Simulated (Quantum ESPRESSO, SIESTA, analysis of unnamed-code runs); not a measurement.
# Where O_N puts its levels in GaN (F-43m) (SIESTA)

Question: at which Fermi levels does O_N in GaN (F-43m) change its charge? Model: a cell of 54 host atoms with 1 N taken out and 1 O put in.

Method: SIESTA numerical-orbital DFT, PBEsol, DZP basis, PseudoDojo 0.4.1 potentials converted to PSML; charged supercells in a uniform background, point-charge correction with alignment at far sites, in SIESTA 5.4.2.

## (1) Set-up

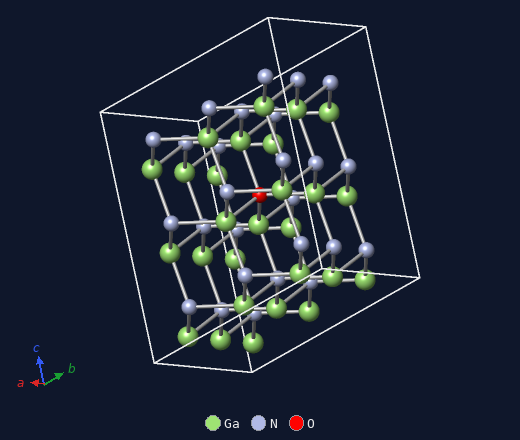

Start, viewed slightly off an axis; gallium green, nitrogen light blue, oxygen red.

The cell holds 54 atoms: 27 Ga, 26 N and 1 O. Cell: a = 9.607 Å, b = 9.607 Å, c = 9.607 Å, α = 60.0°, β = 60.0°, γ = 60.0°. It derives from GaN (space group F-43m). Nearest the centre at fractional (0.417, 0.417, 0.417): O28 at 0.00 Å, Ga45 at 1.96 Å, Ga33 at 1.96 Å, Ga29 at 1.96 Å, Ga27 at 1.96 Å, N40 at 3.20 Å, N16 at 3.20 Å, N32 at 3.20 Å.

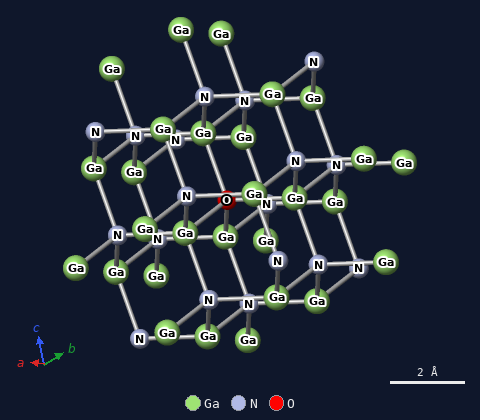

The atoms within 5 Å of the centre.

Coordinates:

```xyz
54
Lattice="0.0026 6.7935 6.7935 6.7935 0.0026 6.7935 6.7935 6.7935 0.0026" Properties=species:S:1:pos:R:3 pbc="T T T"
Ga   -0.0002   -0.0002   -0.0002
N     1.1321    1.1321    1.1321
Ga    2.2643    2.2643    0.0007
N     3.3966    3.3966    1.1330
Ga    4.5288    4.5288    0.0016
N     5.6611    5.6611    1.1338
Ga    2.2643    0.0007    2.2643
N     3.3966    1.1330    3.3966
Ga    4.5288    2.2652    2.2652
N     5.6611    3.3975    3.3975
Ga    6.7933    4.5297    2.2660
N     7.9256    5.6620    3.3983
Ga    4.5288    0.0016    4.5288
N     5.6611    1.1338    5.6611
Ga    6.7933    2.2660    4.5297
N     7.9256    3.3983    5.6620
Ga    9.0578    4.5305    4.5305
N    10.1901    5.6628    5.6628
Ga    0.0007    2.2643    2.2643
N     1.1330    3.3966    3.3966
Ga    2.2652    4.5288    2.2652
N     3.3975    5.6611    3.3975
Ga    4.5297    6.7933    2.2660
N     5.6620    7.9256    3.3983
Ga    2.2652    2.2652    4.5288
N     3.3975    3.3975    5.6611
Ga    4.5297    4.5297    4.5297
O     5.6620    5.6620    5.6620
Ga    6.7942    6.7942    4.5305
N     7.9264    7.9264    5.6628
Ga    4.5297    2.2660    6.7933
N     5.6620    3.3983    7.9256
Ga    6.7942    4.5305    6.7942
N     7.9264    5.6628    7.9264
Ga    9.0586    6.7950    6.7950
N    10.1909    7.9273    7.9273
Ga    0.0016    4.5288    4.5288
N     1.1338    5.6611    5.6611
Ga    2.2660    6.7933    4.5297
N     3.3983    7.9256    5.6620
Ga    4.5305    9.0578    4.5305
N     5.6628   10.1901    5.6628
Ga    2.2660    4.5297    6.7933
N     3.3983    5.6620    7.9256
Ga    4.5305    6.7942    6.7942
N     5.6628    7.9264    7.9264
Ga    6.7950    9.0586    6.7950
N     7.9273   10.1909    7.9273
Ga    4.5305    4.5305    9.0578
N     5.6628    5.6628   10.1901
Ga    6.7950    6.7950    9.0586
N     7.9273    7.9273   10.1909
Ga    9.0595    9.0595    9.0595
N    10.1918   10.1918   10.1918
```

Screening for the image-charge correction: ε∞ = 6.13, ε0 = 10.76, from a response run on this crystal (DFPT, PBEsol, Quantum ESPRESSO) at that run's own cell.

The cell's shortest repeat is 9.6 Å.

The primitive cell was relaxed at this level beforehand, to 23.21 Å³.

The defect-free supercell was relaxed beforehand, from displaced atoms: they ended at most 0.01 Å from the sites they started about, so the symmetric structure holds.

## (2) Band edges

Levels are counted from the valence top, which comes from the unit cell, dense mesh; the energy of the host comes from the defect-free supercell at the defects' own k-points, so that the host's part of the sampling error cancels.

File host.fdf:

```
SystemName                      GaN
SystemLabel                     host
NumberOfSpecies                 2
NumberOfAtoms                   2
%block ChemicalSpeciesLabel
  1   31 Ga
  2    7 N
%endblock ChemicalSpeciesLabel
LatticeConstant                 1.0 Ang
%block LatticeVectors
     0.000875000     2.264491000     2.264491000
     2.264491000     0.000875000     2.264491000
     2.264491000     2.264491000     0.000875000
%endblock LatticeVectors
AtomicCoordinatesFormat         Fractional
%block AtomicCoordinatesAndAtomicSpecies
    -0.000042385    -0.000042385    -0.000042385  1
     0.249919368     0.249919368     0.249919368  2
%endblock AtomicCoordinatesAndAtomicSpecies
%block kgrid.MonkhorstPack
   12   0   0  0.00
    0  12   0  0.00
    0   0  12  0.00
%endblock kgrid.MonkhorstPack
XC.Functional                   GGA
XC.Authors                      PBEsol
PAO.BasisSize                   DZP
PAO.EnergyShift                 0.005 Ry
Mesh.Cutoff                     300 Ry
OccupationFunction              FD
ElectronicTemperature           0.01 eV
MaxSCFIterations                150
SCF.MustConverge                true
SCF.Mixer.Method                Pulay
SCF.Mixer.Weight                0.2
SCF.Mixer.History               10
SCF.DM.Tolerance                1.0e-4
SCF.H.Tolerance                 1.0e-3 eV
WriteForces                     true
Charge.Mulliken                 end
```

On the command line:

```bash
$ OMP_NUM_THREADS=1 siesta host.fdf > host.out
```

The program printed:

```text
Version         : 5.4.2

                           ***********************
                           *  WELCOME TO SIESTA  *
                           ***********************

[...]
reinit: Reading from file host.fdf

reinit: -----------------------------------------------------------------------
reinit: System Name: GaN
reinit: -----------------------------------------------------------------------
reinit: System Label: host
reinit: -----------------------------------------------------------------------

initatom: Reading input for the pseudopotentials and atomic orbitals ----------
Species number:   1 Atomic number:   31 Label: Ga
Species number:   2 Atomic number:    7 Label: N

[... pseudopotential checks and orbital generation ...]

prinput: Basis input

PAO.BasisType split

%block ChemicalSpeciesLabel
    1   31 Ga                      # Species index, atomic number, species label
    2    7 N                       # Species index, atomic number, species label
%endblock ChemicalSpeciesLabel

%block PAO.Basis                 # Define Basis set
# WARNING: This information might be incomplete!
[...]
(Free)E + p*V (eV/cell)    -2359.2450
Target enthalpy (eV/cell)    -2359.2365
[...]
siesta: Final energy (eV):
siesta:  Band Struct. =    -300.928224
siesta:       Kinetic =    1897.633526
siesta:       Hartree =     592.178091
siesta:         Exch. =    -607.176754
siesta:         Corr. =     -39.278050
siesta:   Exch.-corr. =    -646.454804
siesta:  Ion-electron =   -2924.813019
siesta:       Ion-ion =   -1277.780327
siesta:         Total =   -2359.236533
siesta:         Fermi =      -5.464936
[...]
siesta: Stress tensor (static) (eV/Ang**3):
siesta:     0.000363   -0.000197   -0.000197
siesta:    -0.000197    0.000363   -0.000197
siesta:    -0.000197   -0.000197    0.000363
[...]
siesta: Cell volume =         23.210794 Ang**3
[...]
siesta: Pressure (static):
siesta:                Solid            Molecule  Units
siesta:          -0.00000396         -0.00000242  Ry/Bohr**3
siesta:          -0.00036322         -0.00022203  eV/Ang**3
siesta:          -0.58194126         -0.35572679  kBar
[...]
mulliken: Qtot =       18.000

Mulliken Atomic Populations:
Atom #   charge [q] valence [e]  Species
     1     0.862956   12.137044  Ga
     2    -0.862956    5.862956  N
 Total     0.000000

Job completed
```

Run time: 57 s. Hardware: 1 MPI rank of Intel Xeon Platinum 8488C (Sapphire Rapids), shared host; peak memory 0.22 GiB.

The gap at this level is 1.65 eV.

Test of the sampling: at one point at (¼, ¼, ¼) the host's energy lies 74 meV an atom above its value on the primitive cell's dense mesh, too far, so all defect runs take a 2×2×2 mesh.

[end of part 1 of 2]

[Logs are printed without paths, hosts, clocks, repeated set-up lines and the standing remarks that a program may print on its own settings, such as how far it seeks lower states.]

[Hosts, paths, dates, database ids (printed as entryN), source tags and the programs' standing remarks are cut or masked in the printed files.]

[For some hosts the program warned that the k-mesh of the response run may be too coarse for force constants and the static dielectric constant; such warnings are not shown here.]

[Charge tables in the logs are Mulliken or Hirshfeld populations, whose sizes and signs can differ; where basis functions stand at a vacancy, SIESTA counts their charge against the missing atom's valence.]

[In relaxation paths of CP2K, step 0 can be the structure after the first move, since the trajectory file begins there, and the last row can be the final structure solved once more.]

[This study's Quantum ESPRESSO runs used version 7.5.]
